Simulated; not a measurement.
## Geometry relaxation of La2Tl3Sn3 (part 1 of 2)

La2Tl3Sn3 (8 atoms in the cell), computed with DFT, r2SCAN, plane waves, PAW, no spin polarisation.

The structure derives from a Materials Project entry. Figures and captions count atoms from 1; the log counts them from 0 in places.

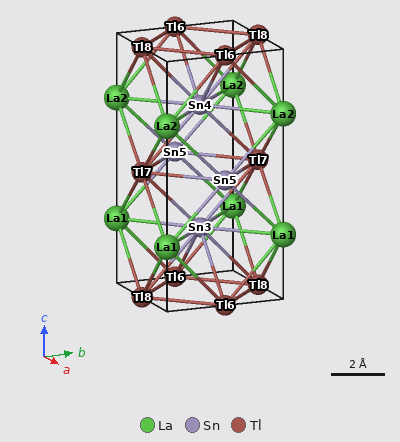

*The starting structure (ball-and-stick view of the cell of the calculation, seen slightly off an axis; atoms are numbered from 1 in the order of the input). An atom can appear more than once, as a periodic image.*

Results in brief:

| quantity | value |
| --- | --- |
| outcome | converged |
| space group (tolerance 0.01 Å) | Pmmm (47) |
| electrons treated | 103 |
| free energy | −65025.2051 eV |
| Fermi energy | 11.547 eV |
| gap on the k-point mesh | none (metallic) |
| pressure | 0.00 GPa |
| final volume | 226.13 Å³ |
| largest force (length of the vector) at the end | under 0.001 eV/Å |
| final cell | a = 4.853 Å, b = 4.870 Å, c = 9.569 Å, α = 90.00°, β = 90.00°, γ = 90.00° |
| hardware | 8 threads of Arm Neoverse V1, 24 GiB of memory available, shared host |
| wall time | 56 s (CPU time 7.1 min) |
| peak memory | 1.8 GiB |

Remarks:

Settings chosen away from the usual ones: scf.eigensolver.kind set to davidson; basis.precision set to f64; scf.n_extra_bands set to 32; kpoints.mp_grid.shift set to [0.5, 0.5, 0.5]. Spin–orbit coupling is left out, which matters for Tl.

Input:
```yaml
crystal:
  lattice:
    - [4.80532942, 0.0, 0.0]
    - [0.0, 4.83628614, 0.0]
    - [0.0, 0.0, 9.84006866]
  atoms:
    - { symbol: La, position: [0.0, 0.0, 0.25812142] }
    - { symbol: La, position: [0.0, 0.0, 0.74187858] }
    - { symbol: Sn, position: [0.5, 0.5, 0.25501699] }
    - { symbol: Sn, position: [0.5, 0.5, 0.74498301] }
    - { symbol: Sn, position: [0.0, 0.5, 0.5] }
    - { symbol: Tl, position: [0.0, 0.5, 0.0] }
    - { symbol: Tl, position: [0.5, 0.0, 0.5] }
    - { symbol: Tl, position: [0.5, 0.0, 0.0] }
basis:
  ecutwfc: 500
  precision: f64
kpoints:
  mp_grid: { grid: [6, 6, 4], shift: [0.5, 0.5, 0.5] }
hamiltonian:
  xc: r2scan
scf:
  occupations: { method: gaussian, width: 0.05 }
  eigensolver: { kind: davidson }
  n_extra_bands: 32
output:
  forces: true
  eigenvalues: true
  stress: true
relax:
  adjacent_minimum: "off"
  f_tol: 0.005
  max_steps: 80
  cell: { stress_tol: 0.05 }
```

Launch command:
```bash
dft run input.yaml --threads 8 --pin off --max-ram 14336MiB --backend cpu --events-out ev --progress --plain --runs-dir out
```

The program's output:
```
scf.n_extra_bands = 32 over 52 filled bands (N_el = 103.0): the run solves 84 bands
Engine: dft, aarch64-unknown-linux-gnu
Pseudopotentials: kind: paw
Pseudopotential: La, paw, valence charge 11, recommended cutoff 500 eV (meta_gga), La.paw
Pseudopotential: Sn, paw, valence charge 14, recommended cutoff 500 eV (meta_gga), Sn.paw
Pseudopotential: Tl, paw, valence charge 13, recommended cutoff 500 eV (meta_gga), Tl.paw
Functional definition: r2SCAN
  parameter k0 = 0.174
  parameter k1 = 0.065
  parameter a1 = 4.9479
  exchange = r2scan_x(k0 = k0, k1 = k1, a1 = a1)
  correlation = r2scan_c
Crystal: 8 atoms, lattice volume = 228.683 Å³
Basis set: ecut = 500 eV, 5811 PW (Γ), exchange–correlation on 144×144×288 points (64 copies of the dense FFT grid, shifted against one another)
Bands: 84, of which v1, the nominal top of the filled ones, is band 52 counted from 1 (51 counted from 0)
Symmetry: 8 space group operations
Space group: Pmmm (ITA 47), of the structure as read, at distance tolerance 6.1e-5 Å
k-points: 18 of 144
Non-local potential: La, projectors of the file, l = 0: 3, l = 1: 2, l = 2: 2, l = 3: 3
Non-local potential: Sn, projectors of the file, l = 0: 2, l = 1: 2, l = 2: 2, l = 3: 2
Non-local potential: Tl, projectors of the file, l = 0: 2, l = 1: 2, l = 2: 2, l = 3: 1
PAW form: soft (Blöchl's): semilocal exchange-correlation on the pseudo side does not see the compensation charge
PAW frozen core: La, regenerated for the run's functional (the file was generated under x = pbe(κ = 0.804, μ = 0.2195149727645171), c = pbe(β = 0.06672455060314922))
PAW frozen core: Sn, regenerated for the run's functional (the file was generated under x = pbe(κ = 0.804, μ = 0.2195149727645171), c = pbe(β = 0.06672455060314922))
PAW frozen core: Tl, regenerated for the run's functional (the file was generated under x = pbe(κ = 0.804, μ = 0.2195149727645171), c = pbe(β = 0.06672455060314922))
PAW one-centre angular grid: La, 974 points (default); XC on 160 Gauss nodes
PAW one-centre angular grid: Sn, 590 points (default); XC on 249 of its mesh's 2787 points in the sphere
PAW one-centre angular grid: Tl, 590 points (default); XC on 160 Gauss nodes
Initial density: superposition of atomic densities (neutral atoms: chi_scale 0, normalization atom), corrected by the library's trained network
Initial wavefunctions: pseudopotential atomic-orbital guess
Functional: x = r2scan, c = r2scan; τ floored in thin density (d = 2e-4 eV/Å³)
SCF iter   1: F=—  HF=-65025.116246 eV  |F-HF|=—  |Δ(HF+E_count)|=         —  Δρ=9.28e-3  dr2=4.36e-1  dr2_τ=3.84e-2  ethr=1.77e-3  ⟨swp⟩=7.4  Hψ=6777  notcnv=0
preconditioner: auto → Kerker (q_TF=auto, 2.389 Å⁻¹)  [metal: Δε(μ)=0.027 eV  Ē_g=16.915 eV  σ=0.050 eV  W_gap=0.29  n_scr=54 (ndim 8)  ℏωp=24.4 eV  f_vac=0.000  D(μ)=8.03/eV (n_scr^D=54)]
SCF iter   2: F=—  HF=-65025.198834 eV  |F-HF|=—  |Δ(HF+E_count)|=   8.26e-2  Δρ=4.68e-3  dr2=1.59e-1  dr2_τ=2.14e-3  ethr=4.23e-4  ⟨swp⟩=4.7  Hψ=3664  notcnv=0  defer=5
iter 3 solved again at ethr=5.90e-6 eV; its pass at ethr=1.54e-4 eV (dr2=6.08e-3 eV) is discarded
SCF iter   3: F=—  HF=-65025.177120 eV  |F-HF|=—  |Δ(HF+E_count)|=   2.17e-2  Δρ=1.04e-3  dr2=6.06e-3  dr2_τ=2.50e-4  ethr=5.90e-6  ⟨swp⟩=2.2  Hψ=6872  notcnv=0
SCF iter   4: F=—  HF=-65025.177211 eV  |F-HF|=—  |Δ(HF+E_count)|=   9.09e-5  Δρ=4.24e-4  dr2=1.92e-3  dr2_τ=4.72e-5  ethr=5.88e-6  ⟨swp⟩=3.0  Hψ=3190  notcnv=0
SCF iter   5: F=—  HF=-65025.177190 eV  |F-HF|=—  |Δ(HF+E_count)|=   2.06e-5  Δρ=1.28e-4  dr2=1.37e-4  dr2_τ=5.59e-6  ethr=1.86e-6  ⟨swp⟩=3.0  Hψ=2647  notcnv=0
SCF iter   6: F=—  HF=-65025.177254 eV  |F-HF|=—  |Δ(HF+E_count)|=   6.39e-5  Δρ=8.88e-5  dr2=5.51e-5  dr2_τ=1.76e-6  ethr=1.33e-7  ⟨swp⟩=4.6  Hψ=3372  notcnv=0
SCF iter   7: F=—  HF=-65025.177247 eV  |F-HF|=—  |Δ(HF+E_count)|=   7.57e-6  Δρ=3.54e-5  dr2=7.88e-6  dr2_τ=3.54e-7  ethr=5.35e-8  ⟨swp⟩=3.0  Hψ=2556  notcnv=0
SCF iter   8: F=—  HF=-65025.177247 eV  |F-HF|=—  |Δ(HF+E_count)|=   5.97e-7  Δρ=8.47e-6  dr2=2.40e-7  dr2_τ=2.33e-8  ethr=7.66e-9  ⟨swp⟩=4.6  Hψ=3070  notcnv=0
SCF iter   9: F=-65025.177248 eV  HF=-65025.177248 eV  |F-HF|=2.16e-8  |Δ(HF+E_count)|=   2.90e-7  Δρ=4.90e-6  dr2=6.64e-8  dr2_τ=8.18e-9  ethr=2.33e-10  ⟨swp⟩=4.6  Hψ=3862  notcnv=0
SCF 1 converged in 9 iterations: F = -65025.177248 eV  dr2 = 6.64e-8
  Residual-converged pass: ⟨swp⟩=3.2  Hψ=3101  notcnv=0  max |occ|·‖R‖ = 6.2e-6 eV (tolerance 6.7e-6 eV)  dr2=6.86e-8  dr2_τ=8.75e-9  dr2_onsite=8.93e-9  max |Δocc| = 4.6e-10
  greatest PAW one-centre occupation: 0.991 electrons in one spin orbital (limit 2), on the Sn atom at site 4 (counted from 0), in its partial waves of l = 2
relax step   1: F+E_penalty+E_count = -65025.17724753 eV  Δ(F+E_penalty+E_count) = +0.000e0 eV  max|allowed force component| = 5.248e-2 eV/Å  Δτ_max = 0.0000 Å  P = -0.474 GPa  Ω = 228.683 Å³  (9 SCF iters, dr2 threshold 1.00e-7 eV, accepted)
Crystal: 8 atoms, lattice volume = 225.744 Å³
Basis set: ecut = 500 eV, 5771 PW (Γ), exchange–correlation on 144×144×288 points (64 copies of the dense FFT grid, shifted against one another)
Initial density: handed on by an earlier stage of this run
Initial wavefunctions: those handed on with the density
iter 1 solved again at ethr=3.14e-5 eV; its pass at ethr=1.00e-1 eV (dr2=3.23e-2 eV) is discarded
SCF iter   1: F=—  HF=-65025.150036 eV  |F-HF|=—  |Δ(HF+E_count)|=         —  Δρ=1.60e-3  dr2=2.34e-2  dr2_τ=2.29e-2  ethr=3.14e-5  ⟨swp⟩=11.6  Hψ=9990  notcnv=4
preconditioner: auto → Kerker (q_TF=auto, 2.394 Å⁻¹)  [metal: Δε(μ)=0.032 eV  Ē_g=16.551 eV  σ=0.050 eV  W_gap=0.35  n_scr=54 (ndim 8)  ℏωp=24.6 eV  f_vac=0.000  D(μ)=6.83/eV (n_scr^D=46)]
SCF iter   2: F=—  HF=-65025.199967 eV  |F-HF|=—  |Δ(HF+E_count)|=   4.99e-2  Δρ=9.29e-4  dr2=7.29e-3  dr2_τ=4.43e-5  ethr=2.28e-5  ⟨swp⟩=4.4  Hψ=3312  notcnv=0  defer=5
SCF iter   3: F=—  HF=-65025.199232 eV  |F-HF|=—  |Δ(HF+E_count)|=   7.35e-4  Δρ=3.16e-4  dr2=9.08e-4  dr2_τ=7.31e-6  ethr=7.08e-6  ⟨swp⟩=3.7  Hψ=2547  notcnv=0  defer=6
iter 4 solved again at ethr=8.02e-8 eV; its pass at ethr=8.81e-7 eV (dr2=8.26e-5 eV) is discarded
SCF iter   4: F=—  HF=-65025.199239 eV  |F-HF|=—  |Δ(HF+E_count)|=   7.78e-6  Δρ=1.41e-4  dr2=8.55e-5  dr2_τ=9.93e-7  ethr=8.02e-8  ⟨swp⟩=3.3  Hψ=5602  notcnv=0
SCF iter   5: F=—  HF=-65025.199259 eV  |F-HF|=—  |Δ(HF+E_count)|=   1.93e-5  Δρ=5.23e-5  dr2=1.88e-5  dr2_τ=1.53e-7  ethr=8.02e-8  ⟨swp⟩=3.0  Hψ=2578  notcnv=0
SCF iter   6: F=—  HF=-65025.199262 eV  |F-HF|=—  |Δ(HF+E_count)|=   2.84e-6  Δρ=2.03e-5  dr2=1.26e-6  dr2_τ=3.08e-8  ethr=1.82e-8  ⟨swp⟩=4.0  Hψ=3014  notcnv=0
SCF iter   7: F=-65025.199263 eV  HF=-65025.199263 eV  |F-HF|=1.42e-7  |Δ(HF+E_count)|=   1.31e-6  Δρ=7.31e-6  dr2=1.41e-7  dr2_τ=2.66e-9  ethr=1.22e-9  ⟨swp⟩=4.6  Hψ=3531  notcnv=0
SCF 2 converged in 7 iterations: F = -65025.199263 eV  dr2 = 1.41e-7
  Residual-converged pass: ⟨swp⟩=3.2  Hψ=3005  notcnv=0  max |occ|·‖R‖ = 1.8e-5 eV (tolerance 1.9e-5 eV)  dr2=1.45e-7  dr2_τ=2.65e-9  dr2_onsite=1.33e-8  max |Δocc| = 3.1e-9
relax step   2: F+E_penalty+E_count = -65025.19926303 eV  Δ(F+E_penalty+E_count) = -2.202e-2 eV  max|allowed force component| = 4.914e-2 eV/Å  Δτ_max = 0.0165 Å  P = +0.138 GPa  Ω = 225.744 Å³  energy of the carried Pulay correction = +2.149e-4 eV  (7 SCF iters, dr2 threshold 8.00e-7 eV, accepted)
Crystal: 8 atoms, lattice volume = 226.004 Å³
Basis set: ecut = 500 eV, 5739 PW (Γ), exchange–correlation on 144×144×288 points (64 copies of the dense FFT grid, shifted against one another)
iter 1 solved again at ethr=5.98e-5 eV; its pass at ethr=1.00e-1 eV (dr2=6.16e-2 eV) is discarded
SCF iter   1: F=—  HF=-65025.138514 eV  |F-HF|=—  |Δ(HF+E_count)|=         —  Δρ=1.96e-3  dr2=6.41e-2  dr2_τ=2.94e-2  ethr=5.98e-5  ⟨swp⟩=11.3  Hψ=9705  notcnv=2
preconditioner: auto → Kerker (q_TF=auto, 2.393 Å⁻¹)  [metal: Δε(μ)=0.023 eV  Ē_g=16.567 eV  σ=0.050 eV  W_gap=0.25  n_scr=54 (ndim 8)  ℏωp=24.6 eV  f_vac=0.000  D(μ)=6.24/eV (n_scr^D=38)]
SCF iter   2: F=—  HF=-65025.202654 eV  |F-HF|=—  |Δ(HF+E_count)|=   6.41e-2  Δρ=1.19e-3  dr2=2.64e-2  dr2_τ=9.15e-5  ethr=5.98e-5  ⟨swp⟩=3.3  Hψ=3054  notcnv=0  defer=3
SCF iter   3: F=—  HF=-65025.200368 eV  |F-HF|=—  |Δ(HF+E_count)|=   2.29e-3  Δρ=3.64e-4  dr2=2.67e-3  dr2_τ=2.07e-5  ethr=2.56e-5  ⟨swp⟩=4.7  Hψ=2881  notcnv=0  defer=27
iter 4 solved again at ethr=1.59e-7 eV; its pass at ethr=2.59e-6 eV (dr2=1.64e-4 eV) is discarded
SCF iter   4: F=—  HF=-65025.200403 eV  |F-HF|=—  |Δ(HF+E_count)|=   3.55e-5  Δρ=2.12e-4  dr2=1.58e-4  dr2_τ=3.16e-6  ethr=1.59e-7  ⟨swp⟩=4.1  Hψ=5753  notcnv=0
SCF iter   5: F=—  HF=-65025.200468 eV  |F-HF|=—  |Δ(HF+E_count)|=   6.42e-5  Δρ=5.98e-5  dr2=4.19e-5  dr2_τ=5.35e-7  ethr=1.53e-7  ⟨swp⟩=3.2  Hψ=2659  notcnv=0
SCF iter   6: F=—  HF=-65025.200470 eV  |F-HF|=—  |Δ(HF+E_count)|=   2.55e-6  Δρ=2.44e-5  dr2=1.96e-6  dr2_τ=2.40e-8  ethr=4.07e-8  ⟨swp⟩=3.7  Hψ=2559  notcnv=0
SCF iter   7: F=—  HF=-65025.200473 eV  |F-HF|=—  |Δ(HF+E_count)|=   2.43e-6  Δρ=1.30e-5  dr2=3.51e-7  dr2_τ=2.86e-8  ethr=1.90e-9  ⟨swp⟩=4.9  Hψ=4217  notcnv=0
SCF iter   8: F=-65025.200473 eV  HF=-65025.200473 eV  |F-HF|=1.54e-9  |Δ(HF+E_count)|=   1.32e-7  Δρ=4.51e-6  dr2=8.52e-8  dr2_τ=1.49e-9  ethr=3.41e-10  ⟨swp⟩=3.5  Hψ=2998  notcnv=0
SCF 3 converged in 8 iterations: F = -65025.200473 eV  dr2 = 8.52e-8
  Residual-converged pass: ⟨swp⟩=3.1  Hψ=3149  notcnv=0  max |occ|·‖R‖ = 1.1e-5 eV (tolerance 1.2e-5 eV)  dr2=8.51e-8  dr2_τ=1.50e-9  dr2_onsite=4.25e-9  max |Δocc| = 1.1e-9
relax step   3: F+E_penalty+E_count = -65025.20047267 eV  Δ(F+E_penalty+E_count) = -1.210e-3 eV  max|allowed force component| = 7.209e-2 eV/Å  Δτ_max = 0.0307 Å  P = +0.006 GPa  Ω = 226.004 Å³  energy of the carried Pulay correction = +1.958e-4 eV  (8 SCF iters, dr2 threshold 3.12e-7 eV, accepted)
Crystal: 8 atoms, lattice volume = 226.264 Å³
Basis set: ecut = 500 eV, 5763 PW (Γ), exchange–correlation on 144×144×288 points (64 copies of the dense FFT grid, shifted against one another)
iter 1 solved again at ethr=2.66e-5 eV; its pass at ethr=1.00e-1 eV (dr2=2.74e-2 eV) is discarded
SCF iter   1: F=—  HF=-65025.187640 eV  |F-HF|=—  |Δ(HF+E_count)|=         —  Δρ=1.20e-3  dr2=2.89e-2  dr2_τ=7.76e-3  ethr=2.66e-5  ⟨swp⟩=9.4  Hψ=9331  notcnv=2
preconditioner: auto → Kerker (q_TF=auto, 2.393 Å⁻¹)  [metal: Δε(μ)=0.012 eV  Ē_g=16.561 eV  σ=0.050 eV  W_gap=0.14  n_scr=54 (ndim 8)  ℏωp=24.6 eV  f_vac=0.000  D(μ)=6.58/eV (n_scr^D=46)]
SCF iter   2: F=—  HF=-65025.205959 eV  |F-HF|=—  |Δ(HF+E_count)|=   1.83e-2  Δρ=6.90e-4  dr2=1.07e-2  dr2_τ=3.74e-5  ethr=2.66e-5  ⟨swp⟩=2.8  Hψ=2600  notcnv=0  defer=1
SCF iter   3: F=—  HF=-65025.205201 eV  |F-HF|=—  |Δ(HF+E_count)|=   7.57e-4  Δρ=2.44e-4  dr2=1.61e-3  dr2_τ=6.59e-6  ethr=1.04e-5  ⟨swp⟩=2.7  Hψ=2498  notcnv=0  defer=3
iter 4 solved again at ethr=4.49e-8 eV; its pass at ethr=1.56e-6 eV (dr2=4.62e-5 eV) is discarded
SCF iter   4: F=—  HF=-65025.205157 eV  |F-HF|=—  |Δ(HF+E_count)|=   4.43e-5  Δρ=1.19e-4  dr2=4.59e-5  dr2_τ=1.26e-6  ethr=4.49e-8  ⟨swp⟩=4.2  Hψ=6175  notcnv=0
SCF iter   5: F=—  HF=-65025.205177 eV  |F-HF|=—  |Δ(HF+E_count)|=   2.03e-5  Δρ=3.85e-5  dr2=2.04e-5  dr2_τ=3.70e-7  ethr=4.45e-8  ⟨swp⟩=3.4  Hψ=2696  notcnv=0
SCF iter   6: F=—  HF=-65025.205177 eV  |F-HF|=—  |Δ(HF+E_count)|=   6.48e-7  Δρ=1.83e-5  dr2=1.49e-6  dr2_τ=2.43e-8  ethr=1.98e-8  ⟨swp⟩=3.1  Hψ=2489  notcnv=0
SCF iter   7: F=-65025.205177 eV  HF=-65025.205177 eV  |F-HF|=1.09e-7  |Δ(HF+E_count)|=   7.07e-7  Δρ=8.54e-6  dr2=2.54e-7  dr2_τ=1.68e-8  ethr=1.44e-9  ⟨swp⟩=4.7  Hψ=3584  notcnv=0
SCF 4 converged in 7 iterations: F = -65025.205177 eV  dr2 = 2.54e-7
  Residual-converged pass: ⟨swp⟩=3.1  Hψ=3111  notcnv=0  max |occ|·‖R‖ = 1.4e-5 eV (tolerance 1.4e-5 eV)  dr2=2.61e-7  dr2_τ=2.01e-8  dr2_onsite=6.72e-8  max |Δocc| = 1.7e-9
relax step   4: F+E_penalty+E_count = -65025.20517735 eV  Δ(F+E_penalty+E_count) = -4.705e-3 eV  max|allowed force component| = 8.377e-3 eV/Å  Δτ_max = 0.0190 Å  P = -0.026 GPa  Ω = 226.264 Å³  energy of the carried Pulay correction = +1.767e-4 eV  (7 SCF iters, dr2 threshold 4.34e-7 eV, accepted)
Crystal: 8 atoms, lattice volume = 226.129 Å³
Basis set: ecut = 500 eV, 5755 PW (Γ), exchange–correlation on 144×144×288 points (64 copies of the dense FFT grid, shifted against one another)
iter 1 solved again at ethr=7.74e-7 eV; its pass at ethr=1.00e-1 eV (dr2=7.97e-4 eV) is discarded
SCF iter   1: F=—  HF=-65025.204987 eV  |F-HF|=—  |Δ(HF+E_count)|=         —  Δρ=1.63e-4  dr2=5.52e-4  dr2_τ=1.20e-4  ethr=7.74e-7  ⟨swp⟩=11.2  Hψ=8598  notcnv=3
preconditioner: auto → Kerker (q_TF=auto, 2.393 Å⁻¹)  [metal: Δε(μ)=0.008 eV  Ē_g=16.563 eV  σ=0.050 eV  W_gap=0.08  n_scr=54 (ndim 8)  ℏωp=24.6 eV  f_vac=0.000  D(μ)=6.33/eV (n_scr^D=46)]
SCF iter   2: F=—  HF=-65025.205288 eV  |F-HF|=—  |Δ(HF+E_count)|=   3.01e-4  Δρ=9.51e-5  dr2=2.18e-4  dr2_τ=6.34e-7  ethr=5.36e-7  ⟨swp⟩=2.3  Hψ=2450  notcnv=0
SCF iter   3: F=—  HF=-65025.205272 eV  |F-HF|=—  |Δ(HF+E_count)|=   1.67e-5  Δρ=3.12e-5  dr2=2.46e-5  dr2_τ=1.14e-7  ethr=2.11e-7  ⟨swp⟩=2.1  Hψ=2447  notcnv=0
iter 4 solved again at ethr=7.08e-10 eV; its pass at ethr=2.39e-8 eV (dr2=7.29e-7 eV) is discarded
SCF iter   4: F=—  HF=-65025.205272 eV  |F-HF|=—  |Δ(HF+E_count)|=   4.21e-8  Δρ=1.59e-5  dr2=7.80e-7  dr2_τ=2.23e-8  ethr=7.08e-10  ⟨swp⟩=4.2  Hψ=6220  notcnv=0
SCF iter   5: F=—  HF=-65025.205272 eV  |F-HF|=—  |Δ(HF+E_count)|=   3.45e-7  Δρ=5.77e-6  dr2=4.31e-7  dr2_τ=1.34e-8  ethr=7.08e-10  ⟨swp⟩=3.9  Hψ=2832  notcnv=0
SCF iter   6: F=—  HF=-65025.205272 eV  |F-HF|=—  |Δ(HF+E_count)|=   4.49e-8  Δρ=2.68e-6  dr2=3.91e-8  dr2_τ=6.78e-10  ethr=4.18e-10  ⟨swp⟩=2.1  Hψ=2447  notcnv=0
SCF iter   7: F=-65025.205272 eV  HF=-65025.205272 eV  |F-HF|=4.80e-10  |Δ(HF+E_count)|=   1.25e-8  Δρ=1.16e-6  dr2=4.14e-9  dr2_τ=3.62e-10  ethr=3.79e-11  ⟨swp⟩=4.7  Hψ=3375  notcnv=0
SCF 5 converged in 7 iterations: F = -65025.205272 eV  dr2 = 4.14e-9
  Residual-converged pass: ⟨swp⟩=3.3  Hψ=3204  notcnv=0  max |occ|·‖R‖ = 2.6e-6 eV (tolerance 2.7e-6 eV)  dr2=4.41e-9  dr2_τ=4.43e-10  dr2_onsite=1.19e-9  max |Δocc| = 6.2e-11
relax step   5: F+E_penalty+E_count = -65025.20527193 eV  Δ(F+E_penalty+E_count) = -9.458e-5 eV  max|allowed force component| = 3.826e-4 eV/Å  Δτ_max = 0.0023 Å  P = +0.001 GPa  Ω = 226.129 Å³  energy of the carried Pulay correction = +1.866e-4 eV  (7 SCF iters, dr2 threshold 1.61e-8 eV, accepted)
Initial wavefunctions: pseudopotential atomic-orbital guess (no wavefunctions were taken with the density)
iter 1 solved again at ethr=3.40e-6 eV; its pass at ethr=1.00e-1 eV (dr2=3.51e-3 eV) is discarded
SCF iter   1: F=—  HF=-65025.205142 eV  |F-HF|=—  |Δ(HF+E_count)|=         —  Δρ=2.15e-5  dr2=1.40e-7  dr2_τ=4.71e-7  ethr=3.40e-6  ⟨swp⟩=15.7  Hψ=13124  notcnv=0
eigensolver tolerance schedule: the retry pair's looser diagonalisation over-reported the residual by 25088.10 of it (diagonalisation noise at 5.84 of the residual, at the tolerance the schedule requests for it); recorded, not acted on — ethr = c·dr2/N_el stays at c = 1.0e-1
preconditioner: auto → Kerker (q_TF=auto, 2.393 Å⁻¹)  [metal: Δε(μ)=0.010 eV  Ē_g=16.564 eV  σ=0.050 eV  W_gap=0.11  n_scr=54 (ndim 8)  ℏωp=24.6 eV  f_vac=0.000  D(μ)=6.36/eV (n_scr^D=46)]
SCF iter   2: F=—  HF=-65025.205149 eV  |F-HF|=—  |Δ(HF+E_count)|=   6.57e-6  Δρ=1.15e-5  dr2=4.15e-8  dr2_τ=5.23e-8  ethr=1.36e-10  ⟨swp⟩=6.3  Hψ=5767  notcnv=0
iter 3 solved again at ethr=3.33e-12 eV; its pass at ethr=4.03e-11 eV (dr2=3.43e-9 eV) is discarded
SCF iter   3: F=—  HF=-65025.205149 eV  |F-HF|=—  |Δ(HF+E_count)|=   6.08e-7  Δρ=2.00e-6  dr2=3.50e-9  dr2_τ=5.70e-9  ethr=3.33e-12  ⟨swp⟩=2.7  Hψ=5675  notcnv=0
SCF iter   4: F=—  HF=-65025.205149 eV  |F-HF|=—  |Δ(HF+E_count)|=   8.48e-9  Δρ=6.91e-7  dr2=1.01e-9  dr2_τ=3.14e-10  ethr=3.33e-12  ⟨swp⟩=4.0  Hψ=2831  notcnv=0
SCF iter   5: F=-65025.205149 eV  HF=-65025.205149 eV  |F-HF|=2.91e-11  |Δ(HF+E_count)|=  3.64e-10  Δρ=1.57e-7  dr2=7.12e-11  dr2_τ=7.12e-12  ethr=1.00e-12  ⟨swp⟩=4.0  Hψ=3178  notcnv=0
SCF 6 converged in 5 iterations: F = -65025.205149 eV  dr2 = 7.12e-11
  Residual-converged pass: ⟨swp⟩=4.0  Hψ=3481  notcnv=0  max |occ|·‖R‖ = 1.8e-7 eV (tolerance 1.9e-7 eV)  dr2=7.46e-11  dr2_τ=8.61e-12  dr2_onsite=1.39e-11  max |Δocc| = 1.6e-12
relax step   6: F+E_penalty+E_count = -65025.20514920 eV  Δ(F+E_penalty+E_count) = +1.227e-4 eV  max|allowed force component| = 3.021e-4 eV/Å  Δτ_max = 0.0000 Å  P = +0.001 GPa  Ω = 226.129 Å³  stress off target by 5.12e-3 GPa  SCF on the basis re-selected at this cell (its energy is not comparable with the rows above)  (5 SCF iters)
```
